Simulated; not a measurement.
Geometry relaxation of CH$_{7}$Si$_{24}$ (part 1 of 5)

System: CH$_{7}$Si$_{24}$ (slab, 32 atoms in the cell).
Method: DFT PBE, scalar-relativistic, plane waves, PAW, spin-polarised.

The structure derives from an entry of the Crystallography Open Database. The input holds or restrains some coordinates. Forces given for the steps count only the free coordinates. Figures and captions count atoms from 1; the log counts them from 0 in places.

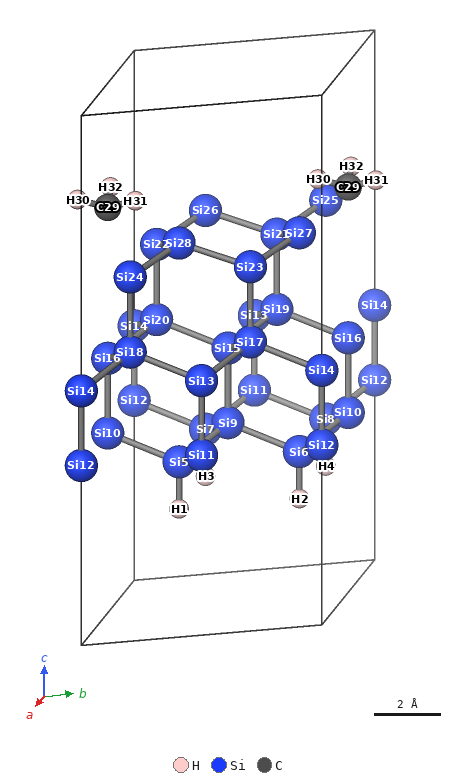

The starting structure (ball-and-stick view of the cell of the calculation, with the vacuum cut short, seen slightly off an axis; atoms are numbered from 1 in the order of the input). An atom can appear more than once, as a periodic image.

## The input
```yaml
crystal:
  lattice:
    - [7.7352909005, 0.0, 0.0]
    - [-3.8676454502, 6.6989584255, 0.0]
    - [0.0, 0.0, 27.9681203505]
  atoms:
    - { symbol: H, position: [0.6666666667, 0.3333333333, 0.3039174565] }
    - { symbol: H, position: [0.6666666667, 0.8333333333, 0.3039174565] }
    - { symbol: H, position: [0.1666666667, 0.3333333333, 0.3039174565] }
    - { symbol: H, position: [0.1666666667, 0.8333333333, 0.3039174565] }
    - { symbol: Si, position: [0.6666666667, 0.3333333333, 0.3571923989] }
    - { symbol: Si, position: [0.6666666667, 0.8333333333, 0.3571923989] }
    - { symbol: Si, position: [0.1666666667, 0.3333333333, 0.3571923989] }
    - { symbol: Si, position: [0.1666666667, 0.8333333333, 0.3571923989] }
    - { symbol: Si, position: [0.5, 0.5, 0.3854202458] }
    - { symbol: Si, position: [0.5, 0.0, 0.3854202458] }
    - { symbol: Si, position: [0.0, 0.5, 0.3854202458] }
    - { symbol: Si, position: [0.0, 0.0, 0.3854202458] }
    - { symbol: Si, position: [0.0, 0.5, 0.4700448146] }
    - { symbol: Si, position: [0.0, 0.0, 0.4700448146] }
    - { symbol: Si, position: [0.5, 0.5, 0.4700448146] }
    - { symbol: Si, position: [0.5, 0.0, 0.4700448146] }
    - { symbol: Si, position: [0.8333333333, 0.6666666667, 0.4977926306] }
    - { symbol: Si, position: [0.8333333333, 0.1666666667, 0.4977926306] }
    - { symbol: Si, position: [0.3333333333, 0.6666666667, 0.4977926306] }
    - { symbol: Si, position: [0.3333333333, 0.1666666667, 0.4977926306] }
    - { symbol: Si, position: [0.3333333333, 0.6666666667, 0.5830496275] }
    - { symbol: Si, position: [0.3333333333, 0.1666666667, 0.5830496275] }
    - { symbol: Si, position: [0.8333333333, 0.6666666667, 0.5830496275] }
    - { symbol: Si, position: [0.8333333333, 0.1666666667, 0.5830496275] }
    - { symbol: Si, position: [0.1666666667, 0.8333333333, 0.6053701101] }
    - { symbol: Si, position: [0.1666666667, 0.3333333333, 0.6053701101] }
    - { symbol: Si, position: [0.6666666667, 0.8333333333, 0.6053701101] }
    - { symbol: Si, position: [0.6666666667, 0.3333333333, 0.6053701101] }
    - { symbol: C, position: [0.5, 1.0, 0.641125105], spin: 1.0 }
    - { symbol: H, position: [0.5200033639, 0.8787252238, 0.654454637] }
    - { symbol: H, position: [0.6212747762, 1.1412781401, 0.654454637] }
    - { symbol: H, position: [0.3587218599, 0.9799966361, 0.654454637] }
basis:
  ecutwfc: 420
kpoints:
  mp_grid: { grid: [6, 6, 1] }
hamiltonian:
  xc: pbe
scf:
  occupations: { method: gaussian, width: 0.05 }
output:
  forces: true
  eigenvalues: true
  populations: true
  write_density: true
  write_potential: true
  elf: true
  volumetric_format: npy
magnetization:
  spin_polarized: true
relax:
  adjacent_minimum: "off"
  f_tol: 0.03
  max_steps: 70
  constraints: [{ sites: [0, 1, 2, 3, 4, 5, 6, 7, 8, 9, 10, 11] }]
efield:
  axis: 3
  dipole_correction: true
```

Run on 4 threads of Arm Neoverse V1, 24 GiB of memory available, shared host.

Launch command:
```bash
dft run input.yaml --threads 4 --pin off --max-ram 10240MiB --backend cpu --events-out ev --progress --plain --runs-dir out
```

## Output
```
Engine: dft, aarch64-unknown-linux-gnu
Pseudopotentials: kind: paw
Pseudopotential: H, paw, valence charge 1, recommended cutoff 420 eV (normal), H.paw
Pseudopotential: Si, paw, valence charge 4, recommended cutoff 420 eV (normal), Si.paw
Pseudopotential: C, paw, valence charge 4, recommended cutoff 420 eV (normal), C.paw
Functional definition: PBE
  parameter kappa = 0.804
  parameter beta = 0.06672455060314922
  exchange = pbe_x(kappa = kappa, mu = beta*pi^2/3)
  correlation = pbe_c(beta = beta)
Crystal: 32 atoms, lattice volume = 1449.263 Å³
Basis set: ecut = 420 eV, 28263 PW (Γ), exchange–correlation on 108×108×384 points (8 copies of the dense FFT grid, shifted against one another)
Bands: 86, of which v1, the nominal top of the filled ones, is band 54 counted from 1 (53 counted from 0)
Symmetry: 3 space group operations
k-points: 8 of 36 (time reversal used)
Non-local potential: H, projectors of the file, l = 0: 2, l = 1: 1
Non-local potential: Si, projectors of the file, l = 0: 2, l = 1: 2, l = 2: 2
Non-local potential: C, projectors of the file, l = 0: 2, l = 1: 2, l = 2: 1
PAW form: soft (Blöchl's): semilocal exchange-correlation on the pseudo side does not see the compensation charge
PAW one-centre angular grid: H, 110 points (default); XC on 64 Gauss nodes
PAW one-centre angular grid: Si, 110 points (default); XC on 64 Gauss nodes
PAW one-centre angular grid: C, 110 points (default); XC on 64 Gauss nodes
Initial density: superposition of atomic densities (neutral atoms: chi_scale 0, normalization atom)
Starting moments: Σ|m| = 1 μB on 1 of 32 sites
Initial wavefunctions: pseudopotential atomic-orbital guess
Functional: x = pbe(κ = 0.804, μ = 0.2195149727645171), c = pbe(β = 0.06672455060314922)
SCF iter   1: F=—  HF=-15618.904340 eV  |F-HF|=—  |Δ(HF+E_count)|=         —  Δρ=2.11e-2 (↑1.73e-2 ↓2.11e-2)  dr2=2.53e1  dr2_m=2.07e-1  M=0.767 μB ∫|m|=0.847 μB  β_m=0.30  ethr=3.10e-3  p=-0.000 e·Å  D=-2.79e-9 V/Å  ΔV_dip=0.00 eV  dr2_dipole=2.07e-2  V_vac-E_F(+/−)=6.29/6.28 eV  ⟨swp⟩=7.9  Hψ=7891  notcnv=0  defer=183
efield: sawtooth ramp at fractional position 0.9292 (placed from the atoms, in the widest stretch of the axis that holds none; the zero of the levels goes with the place), width 0.1000; the density the first Hamiltonian is built on has a dipole p = -0.000 e·Å; the dipole correction subtracts the counter field D = -2.79e-9 V/Å, which shifts the + side's vacuum level by +0.00 eV against the − side's; the planar-averaged density in the ramp window peaks in size at 7.9e-7 e/Å³
preconditioner: auto → LDOS  [metal: Δε(μ)=0.008 eV  Ē_g=8.405 eV  σ=0.050 eV  W_gap=0.09  n_scr=134 (ndim 8)  ℏωp=10.0 eV  f_vac=0.557  D(μ)=19.23/eV (n_scr^D=78)]
spin=Collinear: LDOS preconditioning applied to the charge; magnetization (m = ρ↑ − ρ↓) channel mixes plain (no charge-response kernel on spin).
SCF iter   2: F=—  HF=-15616.393280 eV  |F-HF|=—  |Δ(HF+E_count)|=    2.51e0  Δρ=1.57e-2 (↑1.26e-2 ↓1.57e-2)  dr2=1.54e1  dr2_m=9.76e-2  M=0.992 μB ∫|m|=1.066 μB  β_m=0.30  ethr=3.10e-3  p=-0.074 e·Å  D=-9.23e-3 V/Å  ΔV_dip=0.26 eV  dr2_dipole=3.04e-2  V_vac-E_F(+/−)=5.80/5.54 eV  ⟨swp⟩=2.2  Hψ=2050  notcnv=0  defer=311  κ⁻¹=1.0e0(r=1)
SCF iter   3: F=—  HF=-15613.469153 eV  |F-HF|=—  |Δ(HF+E_count)|=    2.92e0  Δρ=7.93e-3 (↑5.91e-3 ↓7.93e-3)  dr2=4.04e0  dr2_m=4.41e-2  M=1.122 μB ∫|m|=1.162 μB  β_m=0.30  ethr=3.10e-3  p=-0.170 e·Å  D=-2.13e-2 V/Å  ΔV_dip=0.59 eV  dr2_dipole=1.87e-2  V_vac-E_F(+/−)=4.51/3.91 eV  ⟨swp⟩=3.1  Hψ=2063  notcnv=0  defer=311  κ⁻¹=2.4e-3(r=2)
SCF iter   4: F=—  HF=-15613.140276 eV  |F-HF|=—  |Δ(HF+E_count)|=   3.29e-1  Δρ=5.79e-3 (↑3.57e-3 ↓5.79e-3)  dr2=2.42e0  dr2_m=2.80e-2  M=1.346 μB ∫|m|=1.378 μB  β_m=0.30  ethr=3.10e-3  p=0.064 e·Å  D=8.05e-3 V/Å  ΔV_dip=-0.23 eV  dr2_dipole=6.07e-3  V_vac-E_F(+/−)=4.31/4.54 eV  ⟨swp⟩=2.6  Hψ=2309  notcnv=0  defer=388  κ⁻¹=6.7e-4(r=3)
SCF iter   5: F=—  HF=-15612.794913 eV  |F-HF|=—  |Δ(HF+E_count)|=   3.45e-1  Δρ=4.17e-3 (↑2.87e-3 ↓4.17e-3)  dr2=1.06e0  dr2_m=1.77e-2  M=1.453 μB ∫|m|=1.489 μB  β_m=0.30  ethr=2.26e-3  p=0.129 e·Å  D=1.61e-2 V/Å  ΔV_dip=-0.45 eV  dr2_dipole=1.99e-2  V_vac-E_F(+/−)=3.81/4.26 eV  ⟨swp⟩=2.0  Hψ=1750  notcnv=0  defer=388  κ⁻¹=5.7e-4(r=4)
SCF iter   6: F=—  HF=-15612.724588 eV  |F-HF|=—  |Δ(HF+E_count)|=   7.03e-2  Δρ=2.23e-3 (↑2.13e-3 ↓2.23e-3)  dr2=5.27e-1  dr2_m=1.47e-2  M=1.644 μB ∫|m|=1.675 μB  β_m=0.30  ethr=9.89e-4  p=0.130 e·Å  D=1.62e-2 V/Å  ΔV_dip=-0.45 eV  dr2_dipole=1.49e-3  V_vac-E_F(+/−)=3.68/4.14 eV  ⟨swp⟩=2.8  Hψ=2397  notcnv=0  defer=394  κ⁻¹=1.2e-4(r=5)
SCF iter   7: F=—  HF=-15612.698942 eV  |F-HF|=—  |Δ(HF+E_count)|=   2.56e-2  Δρ=1.68e-3 (↑8.69e-4 ↓1.68e-3)  dr2=7.93e-2  dr2_m=1.51e-2  M=1.873 μB ∫|m|=1.912 μB  β_m=1.00  ethr=4.93e-4  p=0.106 e·Å  D=1.32e-2 V/Å  ΔV_dip=-0.37 eV  dr2_dipole=3.41e-3  V_vac-E_F(+/−)=3.95/4.32 eV  ⟨swp⟩=2.3  Hψ=1896  notcnv=0  defer=394  κ⁻¹=6.8e-5(r=6)
SCF iter   8: F=—  HF=-15612.765782 eV  |F-HF|=—  |Δ(HF+E_count)|=   6.68e-2  Δρ=1.00e-3 (↑8.30e-4 ↓1.00e-3)  dr2=2.76e-2  dr2_m=7.27e-3  M=2.263 μB ∫|m|=2.343 μB  β_m=0.30  ethr=7.41e-5  p=0.071 e·Å  D=8.90e-3 V/Å  ΔV_dip=-0.25 eV  dr2_dipole=9.72e-5  V_vac-E_F(+/−)=4.02/4.26 eV  ⟨swp⟩=2.6  Hψ=1951  notcnv=0  defer=394  κ⁻¹=6.5e-5(r=7)
SCF iter   9: F=—  HF=-15612.777207 eV  |F-HF|=—  |Δ(HF+E_count)|=   1.14e-2  Δρ=1.06e-3 (↑6.82e-4 ↓1.06e-3)  dr2=2.19e-2  dr2_m=6.76e-3  M=2.385 μB ∫|m|=2.470 μB  β_m=1.20  ethr=2.58e-5  p=0.061 e·Å  D=7.57e-3 V/Å  ΔV_dip=-0.21 eV  dr2_dipole=2.74e-4  V_vac-E_F(+/−)=4.13/4.34 eV  ⟨swp⟩=2.0  Hψ=2126  notcnv=0  defer=394
Mixer restart at iter 9: flushing history
spin-set hold released at iteration 9 (site moments contracting): the magnetisation degrees of freedom join the quasi-Newton model from the next iteration; the mixer history was flushed
SCF iter  10: F=—  HF=-15612.820893 eV  |F-HF|=—  |Δ(HF+E_count)|=   4.37e-2  Δρ=1.06e-3 (↑6.28e-4 ↓1.06e-3)  dr2=3.40e-2  dr2_m=6.93e-3  M=2.821 μB ∫|m|=2.945 μB  β_m=0.65  ethr=2.04e-5  p=0.053 e·Å  D=6.58e-3 V/Å  ΔV_dip=-0.18 eV  dr2_dipole=8.11e-6  V_vac-E_F(+/−)=4.14/4.33 eV  ⟨swp⟩=2.9  Hψ=2183  notcnv=0  defer=395
density mixer auto → msr1: a metal under ldos (density of states about μ 0.47 of a free-electron gas's, 134 screened modes)
SCF iter  11: F=—  HF=-15612.832046 eV  |F-HF|=—  |Δ(HF+E_count)|=   1.12e-2  Δρ=8.17e-4 (↑5.24e-4 ↓8.17e-4)  dr2=1.05e-2  dr2_m=5.36e-3  M=2.886 μB ∫|m|=3.022 μB  β_m=0.82  ethr=2.04e-5  p=0.037 e·Å  D=4.62e-3 V/Å  ΔV_dip=-0.13 eV  dr2_dipole=7.03e-5  V_vac-E_F(+/−)=4.17/4.30 eV  ⟨swp⟩=2.6  Hψ=1798  notcnv=0  defer=398
SCF iter  12: F=—  HF=-15612.860750 eV  |F-HF|=—  |Δ(HF+E_count)|=   2.87e-2  Δρ=4.13e-4 (↑1.80e-4 ↓4.13e-4)  dr2=7.98e-3  dr2_m=9.03e-4  M=2.996 μB ∫|m|=3.171 μB  β_m=0.84  ethr=9.80e-6  p=0.025 e·Å  D=3.18e-3 V/Å  ΔV_dip=-0.09 eV  dr2_dipole=1.58e-4  V_vac-E_F(+/−)=4.20/4.29 eV  ⟨swp⟩=3.1  Hψ=2083  notcnv=0  defer=398
SCF iter  13: F=—  HF=-15612.863468 eV  |F-HF|=—  |Δ(HF+E_count)|=   2.72e-3  Δρ=1.72e-4 (↑1.52e-4 ↓1.72e-4)  dr2=1.90e-3  dr2_m=2.35e-4  M=2.999 μB ∫|m|=3.189 μB  β_m=0.78  ethr=7.46e-6  p=0.023 e·Å  D=2.84e-3 V/Å  ΔV_dip=-0.08 eV  dr2_dipole=4.34e-5  V_vac-E_F(+/−)=4.19/4.27 eV  ⟨swp⟩=2.1  Hψ=1992  notcnv=0  defer=414
SCF iter  14: F=—  HF=-15612.864198 eV  |F-HF|=—  |Δ(HF+E_count)|=   7.30e-4  Δρ=6.89e-5 (↑6.89e-5 ↓6.72e-5)  dr2=8.15e-4  dr2_m=3.47e-5  M=3.000 μB ∫|m|=3.199 μB  β_m=0.65  ethr=1.78e-6  p=0.030 e·Å  D=3.81e-3 V/Å  ΔV_dip=-0.11 eV  dr2_dipole=4.20e-5  V_vac-E_F(+/−)=4.19/4.30 eV  ⟨swp⟩=2.1  Hψ=1872  notcnv=0  defer=414
SCF iter  15: F=—  HF=-15612.864148 eV  |F-HF|=—  |Δ(HF+E_count)|=   5.02e-5  Δρ=3.68e-5 (↑3.68e-5 ↓3.19e-5)  dr2=5.13e-5  dr2_m=1.33e-5  M=3.000 μB ∫|m|=3.202 μB  β_m=0.65  ethr=7.61e-7  p=0.026 e·Å  D=3.20e-3 V/Å  ΔV_dip=-0.09 eV  dr2_dipole=1.24e-5  V_vac-E_F(+/−)=4.19/4.28 eV  ⟨swp⟩=2.0  Hψ=1481  notcnv=0  defer=414
SCF iter  16: F=—  HF=-15612.864183 eV  |F-HF|=—  |Δ(HF+E_count)|=   3.54e-5  Δρ=2.04e-5 (↑2.04e-5 ↓1.50e-5)  dr2=1.79e-5  dr2_m=3.34e-6  M=3.000 μB ∫|m|=3.205 μB  β_m=0.63  ethr=2.10e-8  p=0.028 e·Å  D=3.52e-3 V/Å  ΔV_dip=-0.10 eV  dr2_dipole=1.07e-6  V_vac-E_F(+/−)=4.19/4.29 eV  ⟨swp⟩=31.5  Hψ=19569  notcnv=0
SCF iter  17: F=—  HF=-15612.864184 eV  |F-HF|=—  |Δ(HF+E_count)|=   4.38e-7  Δρ=1.34e-5 (↑1.34e-5 ↓1.32e-5)  dr2=4.91e-6  dr2_m=2.01e-6  M=3.000 μB ∫|m|=3.207 μB  β_m=0.65  ethr=1.67e-8  p=0.028 e·Å  D=3.49e-3 V/Å  ΔV_dip=-0.10 eV  dr2_dipole=2.40e-8  V_vac-E_F(+/−)=4.19/4.29 eV  ⟨swp⟩=16.9  Hψ=11740  notcnv=0
SCF iter  18: F=—  HF=-15612.864189 eV  |F-HF|=—  |Δ(HF+E_count)|=   4.94e-6  Δρ=5.75e-6 (↑5.75e-6 ↓4.50e-6)  dr2=4.53e-7  dr2_m=3.21e-7  M=3.000 μB ∫|m|=3.207 μB  β_m=0.69  ethr=4.59e-9  p=0.028 e·Å  D=3.52e-3 V/Å  ΔV_dip=-0.10 eV  dr2_dipole=2.55e-9  V_vac-E_F(+/−)=4.19/4.29 eV  ⟨swp⟩=16.1  Hψ=11871  notcnv=0
SCF iter  19: F=-15612.864189 eV  HF=-15612.864189 eV  |F-HF|=4.21e-8  |Δ(HF+E_count)|=   5.01e-7  Δρ=2.62e-6 (↑2.62e-6 ↓2.11e-6)  dr2=1.68e-7  dr2_m=6.55e-8  M=3.000 μB ∫|m|=3.207 μB  ethr=4.23e-10  p=0.028 e·Å  D=3.52e-3 V/Å  ΔV_dip=-0.10 eV  dr2_dipole=5.28e-11  V_vac-E_F(+/−)=4.19/4.29 eV  ⟨swp⟩=14.0  Hψ=9629  notcnv=0
SCF 1 converged in 19 iterations: F = -15612.864189 eV  dr2 = 1.68e-7
  greatest PAW one-centre occupation: 0.695 electrons in one spin orbital (limit 2), on the C atom at site 28 (counted from 0), in its partial waves of l = 0
relax step   1: F+E_penalty+E_count = -15612.86418904 eV  Δ(F+E_penalty+E_count) = +0.000e0 eV  max|allowed force component| = 1.158e0 eV/Å  Δτ_max = 0.0000 Å  (19 SCF iters, dr2 threshold 2.25e-5 eV, accepted)
Initial density: handed on by an earlier stage of this run
Starting moments: Σ|m| = 1 μB on 1 of 32 sites; this step starts from the density that it was given
Initial wavefunctions: those handed on with the density
iter 1 solved again at ethr=5.14e-4 eV; its pass at ethr=3.10e-3 eV (dr2=5.50e-1 eV) is discarded
```
